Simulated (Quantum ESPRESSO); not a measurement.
**Band-structure run of NbAs**

System: NbAs (I4₁md, 4 atoms in the cell).
Method: Kohn-Sham DFT of a periodic cell, r2SCAN, SG15 PBE 1.2, no spin polarisation (Quantum ESPRESSO 7.5).

The structure derives from an entry of the Crystallography Open Database.

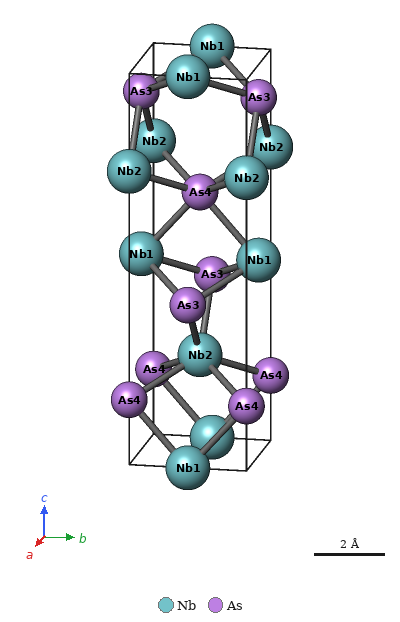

Fig. 1: The structure as given in the input (ball-and-stick view of the cell 2 times as large as that of the calculation, set on its symmetry axes, seen slightly off an axis; atoms are numbered from 1 in the order of the input). An atom can appear more than once, as a periodic image. Near neighbours in the periodic cell (some may lie outside the picture): Nb has 6 As at 2.60 to 2.63 Å; As has 6 Nb at 2.60 to 2.63 Å.

The input
```
&CONTROL
  calculation = 'scf'
  prefix = 'pwscf'
  outdir = './tmp'
  pseudo_dir = './pseudo'
  tprnfor = .true.
  tstress = .true.
  disk_io = 'low'
/
&SYSTEM
  ibrav = 0
  celldm(1) = 8
  nat = 4
  ntyp = 2
  ecutwfc = 70
  nbnd = 26
  input_dft = 'r2scan'
  occupations = 'smearing'
  smearing = 'fd'
  degauss = 0.00367493
  nosym = .true.
/
&ELECTRONS
  conv_thr = 1d-08
  electron_maxstep = 120
  mixing_beta = 0.5
/
ATOMIC_SPECIES
Nb    92.9064 Nb_ONCV_PBE-1.2.upf
As    74.9216 As_ONCV_PBE-1.2.upf
CELL_PARAMETERS alat
 -0.4076729790232   0.4076729790232   1.3795000709768
  0.4076729790232  -0.4076729790232   1.3795000709768
  0.4076729790232   0.4076729790232  -1.3795000709768
ATOMIC_POSITIONS crystal
Nb     0.5000000000    0.0000000000    0.5000000000
Nb     0.7500000000    0.7500000000    0.0000000000
As     0.9160000000    0.4160000000    0.5000000000
As     0.1660000000    0.1660000000    0.0000000000
K_POINTS automatic
7 7 7 0 0 0
```

File bands.in
```
&CONTROL
  calculation = 'bands'
  prefix = 'pwscf'
  outdir = './tmp'
  pseudo_dir = './pseudo'
  disk_io = 'low'
  verbosity = 'high'
/
&SYSTEM
  ibrav = 0
  celldm(1) = 8
  nat = 4
  ntyp = 2
  ecutwfc = 70
  nbnd = 26
  input_dft = 'r2scan'
  occupations = 'smearing'
  smearing = 'fd'
  degauss = 0.00367493
  nosym = .true.
/
&ELECTRONS
  conv_thr = 1d-08
  electron_maxstep = 120
  mixing_beta = 0.5
  diago_full_acc = .true.
  startingwfc = 'random'
/
ATOMIC_SPECIES
Nb    92.9064 Nb_ONCV_PBE-1.2.upf
As    74.9216 As_ONCV_PBE-1.2.upf
CELL_PARAMETERS alat
 -0.4076729790232   0.4076729790232   1.3795000709768
  0.4076729790232  -0.4076729790232   1.3795000709768
  0.4076729790232   0.4076729790232  -1.3795000709768
ATOMIC_POSITIONS crystal
Nb     0.5000000000    0.0000000000    0.5000000000
Nb     0.7500000000    0.7500000000    0.0000000000
As     0.9160000000    0.4160000000    0.5000000000
As     0.1660000000    0.1660000000    0.0000000000
K_POINTS crystal
60
 0.0000000000  0.0000000000  0.0000000000 1
-0.0555555556  0.0555555556  0.0000000000 1
-0.1111111111  0.1111111111  0.0000000000 1
-0.1666666667  0.1666666667  0.0000000000 1
-0.2222222222  0.2222222222  0.0000000000 1
-0.2777777778  0.2777777778  0.0000000000 1
-0.3333333333  0.3333333333  0.0000000000 1
-0.3888888889  0.3888888889  0.0000000000 1
-0.4444444444  0.4444444444  0.0000000000 1
-0.5000000000  0.5000000000  0.0000000000 1
-0.5000000000  0.5000000000 -0.0436667032 1
-0.4619722253  0.4619722253 -0.0816944779 1
-0.4239444505  0.4239444505 -0.1197222526 1
-0.3859166758  0.3859166758 -0.1577500274 1
-0.3478889011  0.3478889011 -0.1957778021 1
-0.3098611263  0.3098611263 -0.2338055768 1
-0.2718333516  0.2718333516 -0.2718333516 1
-0.2330000156  0.2330000156 -0.2330000156 1
-0.1941666797  0.1941666797 -0.1941666797 1
-0.1553333438  0.1553333438 -0.1553333438 1
-0.1165000078  0.1165000078 -0.1165000078 1
-0.0776666719  0.0776666719 -0.0776666719 1
-0.0388333359  0.0388333359 -0.0388333359 1
 0.0000000000  0.0000000000  0.0000000000 1
 0.1250000000  0.1250000000 -0.1250000000 1
 0.2500000000  0.2500000000 -0.2500000000 1
 0.3750000000  0.3750000000 -0.3750000000 1
 0.5000000000  0.5000000000 -0.5000000000 1
 0.4619722253  0.5380277747 -0.5380277747 1
 0.4239444505  0.5760555495 -0.5760555495 1
 0.3859166758  0.6140833242 -0.6140833242 1
 0.3478889011  0.6521110989 -0.6521110989 1
 0.3098611263  0.6901388737 -0.6901388737 1
 0.2718333516  0.7281666484 -0.7281666484 1
 0.1359166758  0.6140833242 -0.6140833242 1
 0.0000000000  0.5000000000 -0.5000000000 1
-0.0312500000  0.5312500000 -0.4687500000 1
-0.0625000000  0.5625000000 -0.4375000000 1
-0.0937500000  0.5937500000 -0.4062500000 1
-0.1250000000  0.6250000000 -0.3750000000 1
-0.1562500000  0.6562500000 -0.3437500000 1
-0.1875000000  0.6875000000 -0.3125000000 1
-0.2187500000  0.7187500000 -0.2812500000 1
-0.2500000000  0.7500000000 -0.2500000000 1
-0.1031666484  0.8531666484 -0.3750000000 1
 0.0436667032  0.9563332968 -0.5000000000 1
 0.0851515483  0.9148484517 -0.5000000000 1
 0.1266363935  0.8733636065 -0.5000000000 1
 0.1681212387  0.8318787613 -0.5000000000 1
 0.2096060838  0.7903939162 -0.5000000000 1
 0.2510909290  0.7489090710 -0.5000000000 1
 0.2925757742  0.7074242258 -0.5000000000 1
 0.3340606193  0.6659393807 -0.5000000000 1
 0.3755454645  0.6244545355 -0.5000000000 1
 0.4170303097  0.5829696903 -0.5000000000 1
 0.4585151548  0.5414848452 -0.5000000000 1
 0.5000000000  0.5000000000 -0.5000000000 1
-0.5000000000  0.5000000000  0.0000000000 1
-0.3750000000  0.6250000000 -0.1250000000 1
-0.2500000000  0.7500000000 -0.2500000000 1
```

Command:
```bash
OMP_NUM_THREADS=1 mpirun -n 2 pw.x -nk 2 -in pw.in > pw.out
OMP_NUM_THREADS=1 mpirun -n 2 pw.x -nk 2 -in bands.in > bands.out
```

Log
```
This program is part of the open-source Quantum ESPRESSO suite
     for quantum simulation of materials; please cite
         "P. Giannozzi et al., J. Phys.:Condens. Matter 21 395502 (2009);
         "P. Giannozzi et al., J. Phys.:Condens. Matter 29 465901 (2017);
         "P. Giannozzi et al., J. Chem. Phys. 152 154105 (2020);
          URL
     in publications or presentations arising from this work. More details at

     IMPORTANT: XC functional enforced from input :
     Exchange-correlation= R2SCAN
                           (   0   0   0   0   0 497 498)
     Any further DFT definition will be discarded
     Please, verify this is what you really want

     K-points division:     npool     =       2
     Subspace diagonalization in iterative solution of the eigenvalue problem:
     a serial algorithm will be used

     G-vector sticks info
     --------------------
     sticks:   dense  smooth     PW     G-vecs:    dense   smooth      PW
     Sum        2267    2267    739                37171    37171    6853

     Using Slab Decomposition

     bravais-lattice index     =            0
     lattice parameter (alat)  =       8.0000  a.u.
     unit-cell volume          =     469.5432 (a.u.)^3
     number of atoms/cell      =            4
     number of atomic types    =            2
     number of electrons       =        36.00
     number of Kohn-Sham states=           26
     kinetic-energy cutoff     =      70.0000  Ry
     charge density cutoff     =     280.0000  Ry
     scf convergence threshold =      1.0E-08
     mixing beta               =       0.5000
     number of iterations used =            8  plain     mixing
     Exchange-correlation= R2SCAN
                           (   0   0   0   0   0 497 498)

     celldm(1)=   8.000000  celldm(2)=   0.000000  celldm(3)=   0.000000
     celldm(4)=   0.000000  celldm(5)=   0.000000  celldm(6)=   0.000000

     crystal axes: (cart. coord. in units of alat)
               a(1) = (  -0.407673   0.407673   1.379500 )
               a(2) = (   0.407673  -0.407673   1.379500 )
               a(3) = (   0.407673   0.407673  -1.379500 )

     reciprocal axes: (cart. coord. in units 2 pi/alat)
               b(1) = ( -0.000000  1.226473  0.362450 )
               b(2) = (  1.226473 -0.000000  0.362450 )
               b(3) = (  1.226473  1.226473  0.000000 )

     PseudoPot. # 1 for Nb read from file:
     Nb_ONCV_PBE-1.2.upf
     Pseudo is Norm-conserving, Zval = 13.0
     Generated using ONCVPSP code by D. R. Hamann
     Using radial grid of  602 points,  6 beta functions with:
                l(1) =   0
                l(2) =   0
                l(3) =   1
                l(4) =   1
                l(5) =   2
                l(6) =   2

     PseudoPot. # 2 for As read from file:
     As_ONCV_PBE-1.2.upf
     Pseudo is Norm-conserving, Zval =  5.0
     Generated using ONCVPSP code by D. R. Hamann
     Using radial grid of  602 points,  6 beta functions with:
                l(1) =   0
                l(2) =   0
                l(3) =   1
                l(4) =   1
                l(5) =   2
                l(6) =   2

     atomic species   valence    mass     pseudopotential
     Nb               13.00    92.90640     Nb( 1.00)
     As                5.00    74.92160     As( 1.00)

     No symmetry found

   Cartesian axes

     site n.     atom                  positions (alat units)
         1        Nb     tau(   1) = (   0.0000000   0.4076730   0.0000000  )
         2        Nb     tau(   2) = (   0.0000000   0.0000000   2.0692501  )
         3        As     tau(   3) = (  -0.0000000   0.4076730   1.1477441  )
         4        As     tau(   4) = (  -0.0000000  -0.0000000   0.4579940  )

     number of k points=   172  Fermi-Dirac smearing, width (Ry)=  0.0037

     Number of k-points >= 100: set verbosity='high' to print them.

     Dense  grid:    37171 G-vectors     FFT dimensions: (  64,  64,  64)

     WARNING: libxc functional with ID  497 depends
      on external parameters: check the user_guide of
      QE if you need to modify them or to check their
      default values.

     WARNING: libxc functional with ID  498 depends
      on external parameters: check the user_guide of
      QE if you need to modify them or to check their
      default values.

     Initial potential from superposition of free atoms

     starting charge      35.7051, renormalised to      36.0000
     Starting wfcs are random

     Self-consistent Calculation

     iteration #  1     ecut=    70.00 Ry     beta= 0.50
     Davidson diagonalization with overlap
     ethr =  1.00E-02,  avg # of iterations = 10.0

     total energy              =    -253.74451202 Ry
     estimated scf accuracy    <      13.26629492 Ry

     iteration #  2     ecut=    70.00 Ry     beta= 0.50
     Davidson diagonalization with overlap
     ethr =  1.00E-02,  avg # of iterations =  1.0

     total energy              =    -253.87084446 Ry
     estimated scf accuracy    <       3.14518721 Ry

     iteration #  3     ecut=    70.00 Ry     beta= 0.50
     Davidson diagonalization with overlap
     ethr =  8.74E-03,  avg # of iterations =  1.0

     total energy              =    -253.88188415 Ry
     estimated scf accuracy    <       0.11905213 Ry

     iteration #  4     ecut=    70.00 Ry     beta= 0.50
     Davidson diagonalization with overlap
     ethr =  3.31E-04,  avg # of iterations =  2.8

     total energy              =    -253.89077741 Ry
     estimated scf accuracy    <       0.00225638 Ry

     iteration #  5     ecut=    70.00 Ry     beta= 0.50
     Davidson diagonalization with overlap
     ethr =  6.27E-06,  avg # of iterations =  7.2

     total energy              =    -253.89081065 Ry
     estimated scf accuracy    <       0.01234290 Ry

     iteration #  6     ecut=    70.00 Ry     beta= 0.50
     Davidson diagonalization with overlap
     ethr =  6.27E-06,  avg # of iterations =  1.7

     total energy              =    -253.89153376 Ry
     estimated scf accuracy    <       0.00030227 Ry

     iteration #  7     ecut=    70.00 Ry     beta= 0.50
     Davidson diagonalization with overlap
     ethr =  8.40E-07,  avg # of iterations =  2.1

     total energy              =    -253.89155772 Ry
     estimated scf accuracy    <       0.00003275 Ry

     iteration #  8     ecut=    70.00 Ry     beta= 0.50
     Davidson diagonalization with overlap
     ethr =  9.10E-08,  avg # of iterations =  1.4

     total energy              =    -253.89156103 Ry
     estimated scf accuracy    <       0.00000348 Ry

     iteration #  9     ecut=    70.00 Ry     beta= 0.50
     Davidson diagonalization with overlap
     ethr =  9.68E-09,  avg # of iterations =  2.0

     total energy              =    -253.89156124 Ry
     estimated scf accuracy    <       0.00000067 Ry

     iteration # 10     ecut=    70.00 Ry     beta= 0.50
     Davidson diagonalization with overlap
     ethr =  1.87E-09,  avg # of iterations =  1.1

     End of self-consistent calculation

     Number of k-points >= 100: set verbosity='high' to print the bands.

     the Fermi energy is    14.4809 ev

!    total energy              =    -253.89156131 Ry
     estimated scf accuracy    <          6.5E-09 Ry
     smearing contrib. (-TS)   =      -0.00061409 Ry
     internal energy E=F+TS    =    -253.89094721 Ry

     The total energy is F=E-TS. E is the sum of the following terms:
     one-electron contribution =     -51.59492546 Ry
     hartree contribution      =      41.74995671 Ry
     xc contribution           =     -34.16118391 Ry
     ewald contribution        =    -209.88479456 Ry

     convergence has been achieved in  10 iterations

     Forces acting on atoms (cartesian axes, Ry/au):

     atom    1 type  1   force =     0.00000035    0.00000006   -0.01116883
     atom    2 type  1   force =    -0.00000014    0.00000024   -0.01121000
     atom    3 type  2   force =    -0.00000015   -0.00000030    0.01118678
     atom    4 type  2   force =    -0.00000006    0.00000000    0.01119205

     Total force =     0.022379     Total SCF correction =     0.000021

     Computing stress (Cartesian axis) and pressure

          total   stress  (Ry/bohr**3)                   (kbar)     P=       23.61
   0.00012906  -0.00000000  -0.00000000           18.99       -0.00       -0.00
  -0.00000000   0.00012908  -0.00000000           -0.00       18.99       -0.00
  -0.00000000  -0.00000000   0.00022340           -0.00       -0.00       32.86

=------------------------------------------------------------------------------=
   JOB DONE.
=------------------------------------------------------------------------------=
```

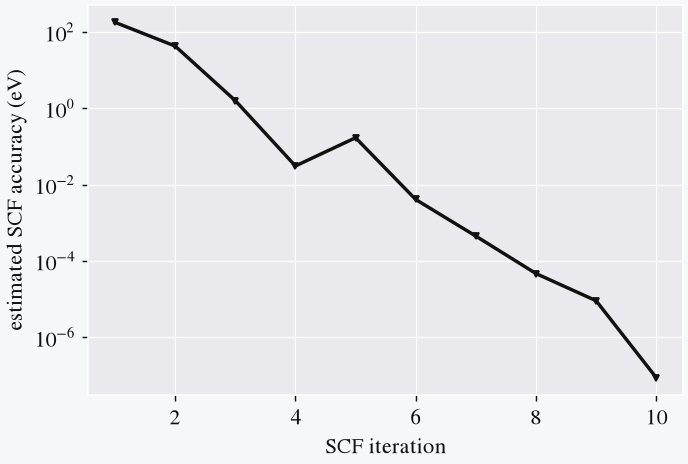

Fig. 2: Convergence of the self-consistent field: estimated SCF accuracy against the iteration. The field takes 10 iterations in all.

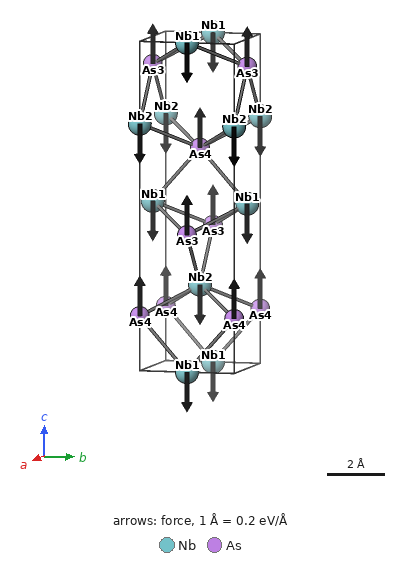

Fig. 3: Forces on the atoms as black arrows (ball-and-stick view of the cell 2 times as large as that of the calculation, set on its symmetry axes, seen slightly off an axis; atoms are numbered from 1 in the order of the input). The largest act on Nb2 (0.29 eV/Å); As3, As4 (0.29 eV/Å); Nb1 (0.29 eV/Å). The geometry is not a stationary point of this energy.

Results in brief

- outcome: converged
- space group (tolerance 0.01 Å): I4₁md (109)
- electrons treated: 36
- free energy: −3454.3707 eV
- Fermi energy: 14.481 eV
- gap on the k-point mesh: none (metallic)
- pressure: 2.36 GPa
- largest force (length of the vector): 0.288 eV/Å
- hardware: 2 threads of Intel Xeon (Sapphire Rapids), 192 GiB of memory available, shared host
- wall time: 33 min (CPU time 65 min)
- peak memory: 0.62 GiB

Notes

Further notes kept with the run: potentials made for another functional. Points of doubt noted for this run: coarse mesh; potentials made for another functional.
